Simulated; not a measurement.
# SiO2: nudged elastic band (part 1 of 2)

System: SiO2 (P3₁21, 9 atoms in the cell).
Method: DFT PBE, scalar-relativistic, plane waves, PAW, no spin polarisation.

The structure derives from a Materials Project entry. It belongs to a series of runs on one base structure; here: band between the two distorted minima. Figures and captions count atoms from 1; the log counts them from 0 in places.

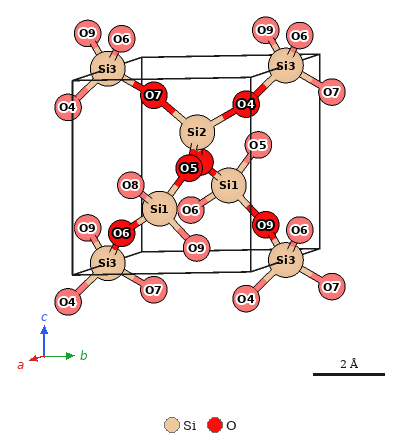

The input geometry (ball-and-stick view of the cell of the calculation, seen slightly off an axis; neighbours outside the cell are drawn fainter; atoms are numbered from 1 in the order of the input). An atom can appear more than once, as a periodic image. Near neighbours in the periodic cell (some may lie outside the picture): Si has 4 O at 1.63 Å; O has 2 Si at 1.63 Å.

Input file:
```yaml
crystal:
  lattice:
    - [5.1053779174, 0.0, 0.0]
    - [-2.5526889587, 4.4213869724, 0.0]
    - [0.0, 0.0, 5.5850468291]
  atoms:
    - { symbol: Si, position: [0.0, 0.4895989461, 0.3333333333] }
    - { symbol: Si, position: [0.5104010539, 0.5104010539, 0.6666666667] }
    - { symbol: Si, position: [0.4895989461, 0.0, 0.0] }
    - { symbol: O, position: [0.5826653852, 0.8131432696, 0.8155844259] }
    - { symbol: O, position: [0.8131432696, 0.5826653852, 0.5177489075] }
    - { symbol: O, position: [0.7695221157, 0.1868567304, 0.1844155741] }
    - { symbol: O, position: [0.4173346148, 0.2304778843, 0.8510822408] }
    - { symbol: O, position: [0.2304778843, 0.4173346148, 0.4822510925] }
    - { symbol: O, position: [0.1868567304, 0.7695221157, 0.1489177592] }
basis:
  ecutwfc: 420
kpoints:
  mp_grid: { grid: [6, 6, 4] }
hamiltonian:
  xc: pbe
scf:
  occupations: { method: gaussian, width: 0.05 }
output:
  forces: true
neb:
  images: 3
  f_tol: 0.05
  max_iterations: 60
  order_check: false
  final_atoms:
    - { symbol: Si, position: [0.0, 0.5104010285, 0.3333333333] }
    - { symbol: Si, position: [0.4895989715, 0.4895989715, 0.6666666667] }
    - { symbol: Si, position: [0.5104010285, 0.0, 0.0] }
    - { symbol: O, position: [0.5826657027, 0.7695222067, 0.8510822447] }
    - { symbol: O, position: [0.7695222067, 0.5826657027, 0.4822510886] }
    - { symbol: O, position: [0.813143496, 0.2304777933, 0.1489177553] }
    - { symbol: O, position: [0.4173342973, 0.186856504, 0.8155844219] }
    - { symbol: O, position: [0.186856504, 0.4173342973, 0.5177489114] }
    - { symbol: O, position: [0.2304777933, 0.813143496, 0.1844155781] }
  climbing: false
```

Machine: 2 threads of Arm Neoverse V2, 24 GiB of memory available, shared host.

Run as:
```bash
dft run input.yaml --threads 2 --pin off --max-ram 5120MiB --backend cpu --events-out ev --progress --plain --runs-dir out
```

Output:
```
Warning: neb: disabling space-group detection — the band's intermediate images generally break the endpoint symmetry, so no spatial operation reduces the k-mesh or symmetrises the density, except that a semilocal band can use its path's symmetry ahead of convergence; time reversal is kept, so that k and −k are solved as one point where they differ and the mesh holds both, and exact exchange and, on two spinor components, a DFT+U term hold to it where the run has them: on two components no moment then forms, and a state that bears one, which a typed moment (crystal.atoms[].spin; refused beside efield: under a hybrid functional) reaches, can lie lower, under hf by electronvolts; crystal.symmetry.detect: false (a key that needs symmetry detection or time reversal refuses this as the deck is read) with time_reversal: false beside it drops time reversal too
Engine: dft, aarch64-unknown-linux-gnu
Pseudopotentials: kind: paw
Pseudopotential: Si, paw, valence charge 4, recommended cutoff 420 eV (normal), Si.paw
Pseudopotential: O, paw, valence charge 6, recommended cutoff 420 eV (normal), O.paw
Functional definition: PBE
  parameter kappa = 0.804
  parameter beta = 0.06672455060314922
  exchange = pbe_x(kappa = kappa, mu = beta*pi^2/3)
  correlation = pbe_c(beta = beta)
parallel-image band execution: 2 concurrent image workers
NEB image 0
Crystal: 9 atoms, lattice volume = 126.070 Å³
Basis set: ecut = 420 eV, 2485 PW (Γ), exchange–correlation on 72×72×80 points (8 copies of the dense FFT grid, shifted against one another)
Bands: 33, of which v1, the nominal top of the filled ones, is band 24 counted from 1 (23 counted from 0)
Symmetry: 1 space group operations
k-points: 76 of 144 (time reversal used)
Non-local potential: Si, projectors of the file, l = 0: 2, l = 1: 2, l = 2: 2
Non-local potential: O, projectors of the file, l = 0: 2, l = 1: 2, l = 2: 1
PAW form: soft (Blöchl's): semilocal exchange-correlation on the pseudo side does not see the compensation charge
PAW one-centre angular grid: Si, 110 points (default); XC on 64 Gauss nodes
PAW one-centre angular grid: O, 110 points (default); XC on 64 Gauss nodes
Initial density: superposition of atomic densities (neutral atoms: chi_scale 0, normalization atom), corrected by the library's trained network
Initial wavefunctions: pseudopotential atomic-orbital guess
Functional: x = pbe(κ = 0.804, μ = 0.2195149727645171), c = pbe(β = 0.06672455060314922)
SCF iter   1: F=—  HF=-5322.196496 eV  |F-HF|=—  |Δ(HF+E_count)|=         —  Δρ=1.73e-3  dr2=2.42e-3  ethr=1.77e-3  ⟨swp⟩=6.6  Hψ=13702  notcnv=0  defer=70
preconditioner: auto → Resta (q_TF=auto, 2.323 Å⁻¹)  ε∞=2.9  [insulator: Δε(μ)=5.518 eV  Ē_g=16.521 eV  σ=0.050 eV  W_gap=1.00  n_scr=22 (ndim 8)  ℏωp=22.9 eV  f_vac=0.194  D(μ)=0.00/eV (n_scr^D=0)  ε∞_Penn≈2.9]
SCF iter   2: F=—  HF=-5322.198237 eV  |F-HF|=—  |Δ(HF+E_count)|=   1.74e-3  Δρ=5.93e-4  dr2=1.89e-4  ethr=5.03e-6  ⟨swp⟩=2.1  Hψ=4781  notcnv=0  defer=112
SCF iter   3: F=—  HF=-5322.198629 eV  |F-HF|=—  |Δ(HF+E_count)|=   3.92e-4  Δρ=2.49e-4  dr2=4.74e-5  ethr=3.95e-7  ⟨swp⟩=2.8  Hψ=4513  notcnv=0  defer=112
SCF iter   4: F=—  HF=-5322.198734 eV  |F-HF|=—  |Δ(HF+E_count)|=   1.04e-4  Δρ=4.28e-5  dr2=2.23e-6  ethr=9.87e-8  ⟨swp⟩=2.0  Hψ=3730  notcnv=0  defer=112
SCF iter   5: F=—  HF=-5322.198736 eV  |F-HF|=—  |Δ(HF+E_count)|=   2.52e-6  Δρ=8.85e-6  dr2=1.46e-7  ethr=4.65e-9  ⟨swp⟩=3.0  Hψ=4844  notcnv=0  defer=112
SCF iter   6: F=-5322.198736 eV  HF=-5322.198736 eV  |F-HF|=4.58e-9  |Δ(HF+E_count)|=   2.24e-7  Δρ=2.73e-6  dr2=9.39e-9  ethr=2.08e-10  ⟨swp⟩=4.0  Hψ=7833  notcnv=0
SCF 1 converged in 6 iterations: F = -5322.198736 eV  dr2 = 9.39e-9
  greatest PAW one-centre occupation: 0.859 electrons in one spin orbital (limit 2), on the O atom at site 7 (counted from 0), in its partial waves of l = 0
NSCF: frozen V_eff on 76 k-points
NEB image 4
SCF iter   1: F=—  HF=-5322.196508 eV  |F-HF|=—  |Δ(HF+E_count)|=         —  Δρ=1.73e-3  dr2=2.41e-3  ethr=1.77e-3  ⟨swp⟩=6.5  Hψ=13618  notcnv=0  defer=77
SCF iter   2: F=—  HF=-5322.198238 eV  |F-HF|=—  |Δ(HF+E_count)|=   1.73e-3  Δρ=5.92e-4  dr2=1.89e-4  ethr=5.01e-6  ⟨swp⟩=2.2  Hψ=4840  notcnv=0  defer=113
SCF iter   3: F=—  HF=-5322.198636 eV  |F-HF|=—  |Δ(HF+E_count)|=   3.98e-4  Δρ=2.44e-4  dr2=4.63e-5  ethr=3.93e-7  ⟨swp⟩=2.8  Hψ=4507  notcnv=0  defer=113
SCF iter   4: F=—  HF=-5322.198734 eV  |F-HF|=—  |Δ(HF+E_count)|=   9.75e-5  Δρ=4.37e-5  dr2=2.30e-6  ethr=9.65e-8  ⟨swp⟩=2.0  Hψ=3730  notcnv=0  defer=113
SCF iter   5: F=—  HF=-5322.198736 eV  |F-HF|=—  |Δ(HF+E_count)|=   2.58e-6  Δρ=9.02e-6  dr2=1.50e-7  ethr=4.78e-9  ⟨swp⟩=3.0  Hψ=4842  notcnv=0  defer=113
SCF iter   6: F=-5322.198736 eV  HF=-5322.198736 eV  |F-HF|=3.91e-9  |Δ(HF+E_count)|=   2.28e-7  Δρ=3.06e-6  dr2=1.13e-8  ethr=2.08e-10  ⟨swp⟩=4.0  Hψ=7833  notcnv=0
SCF 2 converged in 6 iterations: F = -5322.198736 eV  dr2 = 1.13e-8
NSCF: frozen V_eff on 76 k-points
NEB end point (image 0): max|allowed force component| = 5.202e-4 eV/Å (the criterion of neb.relax_end_points is 1.000e-2)
NEB end point (image 4): max|allowed force component| = 5.341e-4 eV/Å (the criterion of neb.relax_end_points is 1.000e-2)
NEB image 1
SCF iter   1: F=—  HF=-5322.192426 eV  |F-HF|=—  |Δ(HF+E_count)|=         —  Δρ=1.75e-3  dr2=2.49e-3  ethr=1.77e-3  ⟨swp⟩=6.5  Hψ=13662  notcnv=0  defer=68
preconditioner: auto → Resta (q_TF=auto, 2.323 Å⁻¹)  ε∞=2.9  [insulator: Δε(μ)=5.542 eV  Ē_g=16.580 eV  σ=0.050 eV  W_gap=1.00  n_scr=22 (ndim 8)  ℏωp=22.9 eV  f_vac=0.197  D(μ)=0.00/eV (n_scr^D=0)  ε∞_Penn≈2.9]
SCF iter   2: F=—  HF=-5322.194155 eV  |F-HF|=—  |Δ(HF+E_count)|=   1.73e-3  Δρ=5.96e-4  dr2=1.93e-4  ethr=5.19e-6  ⟨swp⟩=2.1  Hψ=4720  notcnv=0  defer=102
SCF iter   3: F=—  HF=-5322.194533 eV  |F-HF|=—  |Δ(HF+E_count)|=   3.77e-4  Δρ=2.52e-4  dr2=4.88e-5  ethr=4.03e-7  ⟨swp⟩=2.9  Hψ=4536  notcnv=0  defer=102
SCF iter   4: F=—  HF=-5322.194637 eV  |F-HF|=—  |Δ(HF+E_count)|=   1.05e-4  Δρ=4.26e-5  dr2=2.23e-6  ethr=1.02e-7  ⟨swp⟩=2.0  Hψ=3729  notcnv=0  defer=102
SCF iter   5: F=—  HF=-5322.194639 eV  |F-HF|=—  |Δ(HF+E_count)|=   2.18e-6  Δρ=8.72e-6  dr2=1.55e-7  ethr=4.65e-9  ⟨swp⟩=3.0  Hψ=4785  notcnv=0  defer=102
SCF iter   6: F=-5322.194639 eV  HF=-5322.194639 eV  |F-HF|=6.21e-9  |Δ(HF+E_count)|=   2.08e-7  Δρ=2.44e-6  dr2=8.55e-9  ethr=2.08e-10  ⟨swp⟩=4.0  Hψ=7831  notcnv=0
SCF 3 converged in 6 iterations: F = -5322.194639 eV  dr2 = 8.55e-9
  greatest PAW one-centre occupation: 0.860 electrons in one spin orbital (limit 2), on the O atom at site 3 (counted from 0), in its partial waves of l = 0
NEB image 2
SCF iter   1: F=—  HF=-5322.189362 eV  |F-HF|=—  |Δ(HF+E_count)|=         —  Δρ=1.75e-3  dr2=2.53e-3  ethr=1.77e-3  ⟨swp⟩=6.6  Hψ=13741  notcnv=0  defer=58
preconditioner: auto → Resta (q_TF=auto, 2.323 Å⁻¹)  ε∞=2.9  [insulator: Δε(μ)=5.549 eV  Ē_g=16.599 eV  σ=0.050 eV  W_gap=1.00  n_scr=22 (ndim 8)  ℏωp=22.9 eV  f_vac=0.200  D(μ)=0.00/eV (n_scr^D=0)  ε∞_Penn≈2.9]
SCF iter   2: F=—  HF=-5322.191011 eV  |F-HF|=—  |Δ(HF+E_count)|=   1.65e-3  Δρ=5.90e-4  dr2=1.95e-4  ethr=5.28e-6  ⟨swp⟩=2.1  Hψ=4686  notcnv=0  defer=96
SCF iter   3: F=—  HF=-5322.191387 eV  |F-HF|=—  |Δ(HF+E_count)|=   3.76e-4  Δρ=2.51e-4  dr2=4.97e-5  ethr=4.06e-7  ⟨swp⟩=2.9  Hψ=4510  notcnv=0  defer=96
SCF iter   4: F=—  HF=-5322.191431 eV  |F-HF|=—  |Δ(HF+E_count)|=   4.44e-5  Δρ=4.26e-5  dr2=2.29e-6  ethr=1.04e-7  ⟨swp⟩=2.0  Hψ=3729  notcnv=0  defer=96
SCF iter   5: F=—  HF=-5322.191433 eV  |F-HF|=—  |Δ(HF+E_count)|=   2.13e-6  Δρ=8.73e-6  dr2=1.55e-7  ethr=4.77e-9  ⟨swp⟩=3.0  Hψ=4748  notcnv=0  defer=96
SCF iter   6: F=-5322.191433 eV  HF=-5322.191433 eV  |F-HF|=4.34e-9  |Δ(HF+E_count)|=   2.06e-7  Δρ=2.93e-6  dr2=1.09e-8  ethr=2.08e-10  ⟨swp⟩=4.0  Hψ=7831  notcnv=0
SCF 4 converged in 6 iterations: F = -5322.191433 eV  dr2 = 1.09e-8
  greatest PAW one-centre occupation: 0.860 electrons in one spin orbital (limit 2), on the O atom at site 7 (counted from 0), in its partial waves of l = 0
NEB image 3
SCF iter   1: F=—  HF=-5322.192448 eV  |F-HF|=—  |Δ(HF+E_count)|=         —  Δρ=1.75e-3  dr2=2.48e-3  ethr=1.77e-3  ⟨swp⟩=6.5  Hψ=13643  notcnv=0  defer=65
SCF iter   2: F=—  HF=-5322.194156 eV  |F-HF|=—  |Δ(HF+E_count)|=   1.71e-3  Δρ=5.95e-4  dr2=1.93e-4  ethr=5.18e-6  ⟨swp⟩=2.1  Hψ=4737  notcnv=0  defer=102
SCF iter   3: F=—  HF=-5322.194533 eV  |F-HF|=—  |Δ(HF+E_count)|=   3.77e-4  Δρ=2.51e-4  dr2=4.86e-5  ethr=4.03e-7  ⟨swp⟩=2.9  Hψ=4571  notcnv=0  defer=102
SCF iter   4: F=—  HF=-5322.194637 eV  |F-HF|=—  |Δ(HF+E_count)|=   1.05e-4  Δρ=4.27e-5  dr2=2.23e-6  ethr=1.01e-7  ⟨swp⟩=2.0  Hψ=3729  notcnv=0  defer=102
SCF iter   5: F=—  HF=-5322.194639 eV  |F-HF|=—  |Δ(HF+E_count)|=   2.16e-6  Δρ=8.74e-6  dr2=1.56e-7  ethr=4.64e-9  ⟨swp⟩=3.0  Hψ=4785  notcnv=0  defer=102
SCF iter   6: F=-5322.194640 eV  HF=-5322.194640 eV  |F-HF|=4.16e-9  |Δ(HF+E_count)|=   2.08e-7  Δρ=2.94e-6  dr2=1.10e-8  ethr=2.08e-10  ⟨swp⟩=4.0  Hψ=7831  notcnv=0
SCF 5 converged in 6 iterations: F = -5322.194640 eV  dr2 = 1.10e-8
NEB iter   1: max|band force component| = 5.810e-2 eV/Å  barrier→ = 0.0073 eV  barrier← = 0.0073 eV  Δτ_max = 0.0010 Å  (30 SCF iters)
NEB image 1
Initial density: handed on by an earlier stage of this run
Initial wavefunctions: those handed on with the density
iter 1 solved again at ethr=2.62e-8 eV; its pass at ethr=3.10e-3 eV (dr2=1.26e-5 eV) is discarded
SCF iter   1: F=—  HF=-5322.194827 eV  |F-HF|=—  |Δ(HF+E_count)|=         —  Δρ=1.14e-4  dr2=1.39e-5  ethr=2.62e-8  ⟨swp⟩=2.7  Hψ=11063  notcnv=0
preconditioner: auto → Resta (q_TF=auto, 2.323 Å⁻¹)  ε∞=2.9  [insulator: Δε(μ)=5.554 eV  Ē_g=16.588 eV  σ=0.050 eV  W_gap=1.00  n_scr=22 (ndim 8)  ℏωp=22.9 eV  f_vac=0.194  D(μ)=0.00/eV (n_scr^D=0)  ε∞_Penn≈2.9]
SCF iter   2: F=—  HF=-5322.194814 eV  |F-HF|=—  |Δ(HF+E_count)|=   1.28e-5  Δρ=4.80e-5  dr2=2.97e-6  ethr=2.62e-8  ⟨swp⟩=2.5  Hψ=3909  notcnv=0
SCF iter   3: F=—  HF=-5322.194813 eV  |F-HF|=—  |Δ(HF+E_count)|=   1.10e-6  Δρ=1.45e-5  dr2=1.97e-7  ethr=6.20e-9  ⟨swp⟩=2.0  Hψ=3876  notcnv=0
SCF iter   4: F=-5322.194813 eV  HF=-5322.194813 eV  |F-HF|=2.43e-10  |Δ(HF+E_count)|=   5.33e-8  Δρ=3.64e-6  dr2=1.45e-8  ethr=2.08e-10  ⟨swp⟩=4.4  Hψ=8201  notcnv=0
SCF 6 converged in 4 iterations: F = -5322.194813 eV  dr2 = 1.45e-8
  greatest PAW one-centre occupation: 0.860 electrons in one spin orbital (limit 2), on the O atom at site 4 (counted from 0), in its partial waves of l = 0
NEB image 2
iter 1 solved again at ethr=4.51e-8 eV; its pass at ethr=3.10e-3 eV (dr2=2.17e-5 eV) is discarded
```

Timing: the PBE path search behind this (9 atoms in its input) took 2 min (wall time) on 2 threads of Arm Neoverse V2. The machine was shared, and the program was a development build.
